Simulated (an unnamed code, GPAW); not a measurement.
**Energy-loss spectra of Li3SI (model structure) at finite momentum**

What would EELS show for Li3SI (model structure) at finite q? The cell was made here by substitution or stacking, whether or not such a phase is known. It was built so: All Br replaced by I and O replaced by S in the Pm-3m structure of Li3BrO. The cell is first relaxed with the unnamed code.

Main program and level: GPAW 26.7.0; DFT, LDA, plane-wave PAW (GPAW data sets), scalar-relativistic, RPA, finite momentum transfer.

### 1. Set-up

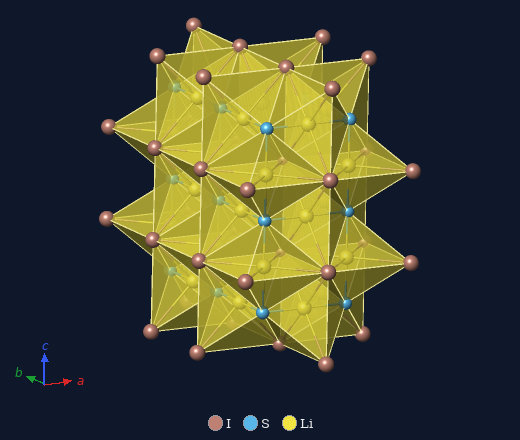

Start, viewed slightly off an axis; iodine pink, sulfur blue, lithium yellow. 1×2×2 cells are drawn. Some periodic images of atoms are drawn too.

### 2. Relaxation

The structure was built or cut out here, so it is relaxed before any spectrum is computed.

This step: DFT, LDA, plane-wave PAW, default files, scalar-relativistic, relaxation (unnamed code).

File input.yaml:

```yaml
crystal:
  lattice:
    - [4.42744421, 0.0, 0.0]
    - [0.0, 4.42744421, 0.0]
    - [0.0, 0.0, 4.42744421]
  atoms:
    - { symbol: I, position: [0.5, 0.5, 0.5] }
    - { symbol: S, position: [0.0, 0.0, 0.0] }
    - { symbol: Li, position: [0.0, 0.0, 0.5] }
    - { symbol: Li, position: [0.0, 0.5, 0.0] }
    - { symbol: Li, position: [0.5, 0.0, 0.0] }
kpoints:
  mp_grid: { grid: [5, 5, 5] }
scf:
  occupations: { method: fermi_dirac, width: 0.05 }
hamiltonian:
  xc: lda
output:
  forces: true
  stress: true
relax:
  f_tol: 0.02
  max_steps: 50
  cell: {}
```

The run is started by

```bash
dft run input.yaml --threads 1 --pin off --max-ram 4096MiB --backend cpu --events-out ev --progress --plain --runs-dir out
```

Numbers of over 12 decimals in the logs are rounded to 6 here.

The log of the run:

```text
Engine: dft, x86_64-unknown-linux-gnu
Pseudopotentials: kind: paw
Pseudopotential: I, paw, valence charge 17, recommended cutoff 420 eV (normal), I.paw
Pseudopotential: S, paw, valence charge 6, recommended cutoff 420 eV (normal), S.paw
Pseudopotential: Li, paw, valence charge 3, recommended cutoff 420 eV (normal), Li.paw
Functional definition: SPW92
  exchange = slater_x
  correlation = pw_c
[...]
F+E_penalty+E_count = -8836.67589552 eV   max|allowed force component| = 3.334e-30 eV/Å   (the final SCF, on the basis selected at the relaxed cell)
  cell:  # Å, volume = 97.9078 Å³
    - [4.608989, 0, 0]
    - [0, 4.608989, 0]
    - [0, 0, 4.608989]
  atoms:
    - { symbol: I, position: [0.5, 0.5, 0.5] }
    - { symbol: S, position: [0, 0, 0] }
    - { symbol: Li, position: [0, 0, 0.5] }
    - { symbol: Li, position: [0, 0.5, 0] }
    - { symbol: Li, position: [0.5, 0, 0] }
[key lines of the parts left out:]
SCF converged after 5 iterations
Free energy (F): -8836.675896 eV
Fermi energy:    5.277565 eV
P = ⅓ Tr σ = 0.0147 GPa (0.147 kbar)
```

It took 5.5 s on 1 thread of Intel Xeon Platinum 8488C (Sapphire Rapids), shared host; peak memory 0.4 GiB.

The steps of the relaxation:

```csv
step,energy less that of the first step (eV),largest force component (eV/Å),pressure (GPa),volume (Å³)
1,0.0000,0.0000,4.97,86.79
2,-0.1303,0.0000,1.78,93.17
3,-0.1548,0.0000,0.27,97.16
4,-0.1554,0.0000,0.02,97.91
5*,-0.1564,0.0000,0.01,97.91
```

Relaxation steps marked * repeat the geometry before them on a plane-wave basis chosen anew for their cell, so energy and pressure can jump there.

The run keeps the 48 symmetry operations that it works with, so distortions that break them were not tested.

```csv
"conventional cell, symmetrised",before,after,change
a (Å),4.427,4.609,+4.1 %
b (Å),4.427,4.609,+4.1 %
c (Å),4.427,4.609,+4.1 %
volume (Å³/atom),17.36,19.58,+12.8 %
```

Final coordinates:

```xyz
5
Lattice="4.6090 0.0000 0.0000 0.0000 4.6090 0.0000 0.0000 0.0000 4.6090" Properties=species:S:1:pos:R:3 pbc="T T T"
I     2.3045    2.3045    2.3045
S     0.0000    0.0000    0.0000
Li    0.0000    0.0000    2.3045
Li    0.0000    2.3045    0.0000
Li    2.3045    0.0000    0.0000
```

The relaxation ends with a pressure of 0.01 GPa.

### 3. Ground state

The self-consistent density comes first; it also tells whether there is a gap, which decides the occupations and the need for a Drude term.

This step: DFT, LDA, plane-wave PAW (GPAW data sets), scalar-relativistic, ground state (GPAW 26.7.0).

File gs.py:

```python
from ase import Atoms
from ase.dft.bandgap import bandgap
from gpaw import GPAW, PW, FermiDirac

atoms = Atoms(['I', 'S', 'Li', 'Li', 'Li'],
              cell=[[4.608989248900, 0.000000000000, 0.000000000000],
                    [0.000000000000, 4.608989248900, 0.000000000000],
                    [0.000000000000, 0.000000000000, 4.608989248900]],
              scaled_positions=[[0.500000000000, 0.500000000000, 0.500000000000],
                                [0.000000000000, 1.000000000000, 0.000000000000],
                                [1.000000000000, 1.000000000000, 0.500000000000],
                                [1.000000000000, 0.500000000000, 0.000000000000],
                                [0.500000000000, 0.000000000000, 0.000000000000]],
              pbc=[True, True, True])
atoms.calc = GPAW(mode=PW(500), xc='LDA', kpts={'size': (5, 5, 5), 'gamma': True},
                  occupations=FermiDirac(0.05), maxiter=150, txt='gs.txt')
print('energy (eV)', atoms.get_potential_energy())
print('Fermi level (eV)', atoms.calc.get_fermi_level())
print('valence electrons', atoms.calc.get_number_of_electrons())
print('gap (eV)', bandgap(atoms.calc, output=None)[0])
print('direct gap (eV)', bandgap(atoms.calc, direct=True, output=None)[0])
atoms.calc.write('gs.gpw')
```

The run is started by

```bash
OMP_NUM_THREADS=1 python gs.py
```

The log of the run:

```text
__  _  _
 | _ |_)|_||  |
 |__||  | ||/\| - 26.7.0

Versions:
  Python: 3.12.14
  ASE:    3.29.0
  Numpy:  2.5.5
  Scipy:  1.18.1
  Libxc:  7.0.0

Input parameters:
  mode=PW(ecut=500.0),
  kpts=MonkhorstPack(size=(5, 5, 5), gamma=True),
  maxiter=150,
  occupations=Occupations(name='fermi-dirac', width=0.05, fixmagmom=False),
  xc=XC(name='LDA')

Diagonalizing LCAO Hamiltonian
Converting LCAO to pw mode
[...]
|          1 |        -8.364 |     2.000 |
|          2 |        -0.483 |     2.000 |
[...]
|         12 |        11.899 |     0.000 |
|         13 |        11.899 |     0.000 |

Gap: 3.539 eV
Transition (v -> c):
  (s=0, k=7, n=7, [0.40, 0.40, 0.00]) -> (s=0, k=7, n=8, [0.40, 0.40, 0.00])
No difference between direct/indirect transitions

--- standard output ---
energy (eV) -19.081159
Fermi level (eV) 3.862946
valence electrons 16.0
gap (eV) 3.538729
direct gap (eV) 3.538729
[key lines of the parts left out:]
Converged in 8 steps
Free energy:     -19.081159
dipole moment: (-20.038691, -20.038691, -20.038691)  # |e|*Ang
```

Numbers from this step:

```
energy                 : -19.08 eV
Fermi energy           : 3.863 eV
gap on the k-mesh      : 3.539 eV
direct gap on the mesh : 3.539 eV
electrons              : 16
```

There is a gap, 3.54 eV on this mesh (points off the mesh can give less).

### 4. Bands for the response

At the fixed density, many empty bands are solved on the mesh of the response, since the spectrum sums over them.

This step: DFT, LDA, plane-wave PAW (GPAW data sets), scalar-relativistic, bands at fixed density (GPAW 26.7.0).

File nscf.py:

```python
from ase.dft.bandgap import bandgap
from gpaw import GPAW, FermiDirac

calc = GPAW('gs.gpw').fixed_density(kpts={'size': (6, 6, 6), 'gamma': True}, nbands=47, convergence={'bands': 41},
                                    occupations=FermiDirac(0.001), txt='nscf.txt')
print('gap (eV)', bandgap(calc, output=None)[0])
print('direct gap (eV)', bandgap(calc, direct=True, output=None)[0])
print('top band over the Fermi level (eV)', min(calc.get_eigenvalues(kpt=k)[40] for k in range(len(calc.get_ibz_k_points()))) - calc.get_fermi_level())
calc.write('full.gpw', mode='all')
```

The run is started by

```bash
OMP_NUM_THREADS=1 python nscf.py
```

The log of the run:

```text
Diagonalizing LCAO Hamiltonian
Converting LCAO to pw mode
convergence criteria:
- Maximum integral of absolute [eigenst]ate change: 4e-08 eV^2 / valence electron
maximum number of iterations: 150

SCF iterations
|iter     |      energy | eigst |  dens |
|iter:   1||             | +3.56 |       |
|iter:   2||             | +2.25 |       |
|iter:   3||             | +1.28 |       |
[...]
|iter:  11||             | -6.01 |       |
|iter:  12||             | -6.73 |       |
|iter:  13||             | -7.42c|       |
SCF steps: 13
  __  _  _
 | _ |_)|_||  |
 |__||  | ||/\| - 26.7.0

Versions:
  Python: 3.12.14
  ASE:    3.29.0
  Numpy:  2.5.5
  Scipy:  1.18.1
  Libxc:  7.0.0

Input parameters:
  mode=PW(ecut=500.0),
  convergence={'bands': 41},
  gpts=array([24, 24, 24]),
  kpts=MonkhorstPack(size=(6, 6, 6), gamma=True),
  maxiter=150,
  nbands=47,
  occupations=Occupations(name='fermi-dirac', width=0.001, fixmagmom=False),
  parallel={},
  xc=XC(name='LDA')

--- standard output ---
gap (eV) 3.222722
direct gap (eV) 3.222722
top band over the Fermi level (eV) 21.397454
```

Numbers from this step:

* gap on the k-mesh: 3.223 eV
* direct gap on the mesh: 3.223 eV

### 5. Loss at finite momentum

The inverse dielectric function at finite momentum is what electrons and inelastic X-rays measure.

This step: DFT, LDA, plane-wave PAW (GPAW data sets), scalar-relativistic, RPA, finite momentum transfer (GPAW 26.7.0).

File eels.py:

```python
import numpy as np
from gpaw.response.df import DielectricFunction

df = DielectricFunction('full.gpw', frequencies={'type': 'nonlinear', 'domega0': 0.03, 'omega2': 8},
                        ecut=80,
                        eta=0.05,
                        nbands=41,
                        txt='df.txt')
for i, q_c in enumerate([[0.0000000000, 0.0000000000, 0.1666666667], [0.0000000000, 0.0000000000, 0.3333333333], [0.0000000000, 0.0000000000, 0.5000000000], [0.0000000000, 0.0000000000, 0.6666666667], [0.0000000000, 0.0000000000, 1.0000000000]]):
    df.get_eels_spectrum(xc='RPA', q_c=np.array(q_c), filename=f'eels_{i}.csv')
```

The run is started by

```bash
OMP_NUM_THREADS=1 python eels.py
```

The log of the run:

```text
Using integrator: PointIntegrator
NonLinearFrequencyDescriptor(from 0.000 to 38.041 eV, 428 points)
Nonperiodic BCs:  [False False False]
Using integrator: PointIntegrator
NonLinearFrequencyDescriptor(from 0.000 to 38.041 eV, 428 points)
Nonperiodic BCs:  [False False False]

Calculating chi0 body with:
    Ground state adapter containing:
    Number of spins: 1
    Number of kpoints: 216
    Number of irreducible kpoints: 20
    Number of completely occupied states: 8
    Number of partially occupied states: 8

    Linear response parametrization:
    q_c: [0.0, 0.0, 0.1666666667]
    Number of frequency points: 428
    Planewave cutoff: 80.0
    Number of bands: 41
    Number of planewaves: 159
    Broadening (eta): 0.05

Integrating chi0 body.

Symmetries of q_c:
    Direct symmetries (Uq -> q): 8
    Indirect symmetries (TUq -> q): 0
In total 8 allowed symmetries.

60 groups of equivalent kpoints. 72.222222% reduction.

Integral kind: spectral function
```

Numbers from this step:

| Property | Result |
| --- | --- |
| centre of weight of the strongest loss peak in the window | 16.01 eV |

The loss function −Im 1/ε(q,E) has structure finer than the step of the table below, so its rows give means over 2 eV, whole bins alone (the curve runs from 0 to 21.3 eV). Peaks (eV: height): q = 0.23 Å⁻¹ 13.6: 1.23, 15.8: 2.16, 16.9: 1.89, 18.7: 1.24; q = 0.45 Å⁻¹ 15.1: 1.93, 16.3: 1.62, 17.2: 1.53, 17.6: 1.43; q = 0.68 Å⁻¹ 17.8: 1.33, 18.3: 1.38, 19.3: 1.21, 20.4: 1.31; q = 0.91 Å⁻¹ 14.5: 1.01, 18.2: 1.27, 19.4: 1.13, 20.6: 1.21.

The momentum lies along (0.00, 0.00, 1.00); shown as far as the bands summed reach, 21 eV; sum at mesh points, not converged in k. Table of loss function −Im 1/ε(q,E) by energy loss; means over each step:

```csv
energy loss (eV),q = 0.23 Å⁻¹,q = 0.45 Å⁻¹,q = 0.68 Å⁻¹,q = 0.91 Å⁻¹
2,0.00122,0.00105,9.0e-4,7.9e-4
4,0.0309,0.0239,0.0166,0.00967
6,0.143,0.118,0.0867,0.0713
8,0.315,0.295,0.266,0.225
10,0.478,0.513,0.539,0.524
12,0.707,0.680,0.650,0.643
14,1.10,1.03,0.927,0.728
16,1.76,1.38,0.979,0.679
18,1.19,1.18,1.08,0.928
20,0.958,1.07,1.09,0.994
```

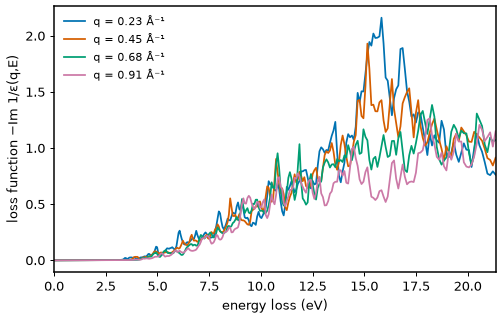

Loss function −Im 1/ε(q,E) against energy loss.

### 6. Results

| Item | Value |
| --- | --- |
| centre of weight of the strongest loss peak in the window (loss at finite momentum, q = 0.23 per Å) | 16.0 eV |

What this shows: At q = 0.23 Å⁻¹ the loss function has distinct maxima near 13.6 eV, 15.8 eV, 16.8 eV and 18.8 eV. Heights and fine structure depend on the k-mesh and the broadening typed. Spin-orbit coupling is left out although heavy atoms are present. The window ends at 21 eV, and stronger loss can lie above it. Excitons are missing, and the LDA gap shifts the onset of loss.

[Machine, clock and banner lines and Python warnings are left out of the logs.]

[Logs are printed without paths, hosts, clocks, repeated set-up lines and the standing remarks that a program may print on its own settings, such as how far it seeks lower states.]

[Hosts, paths, dates, database ids (printed as entryN), source tags and the programs' standing remarks are cut or masked in the printed files.]
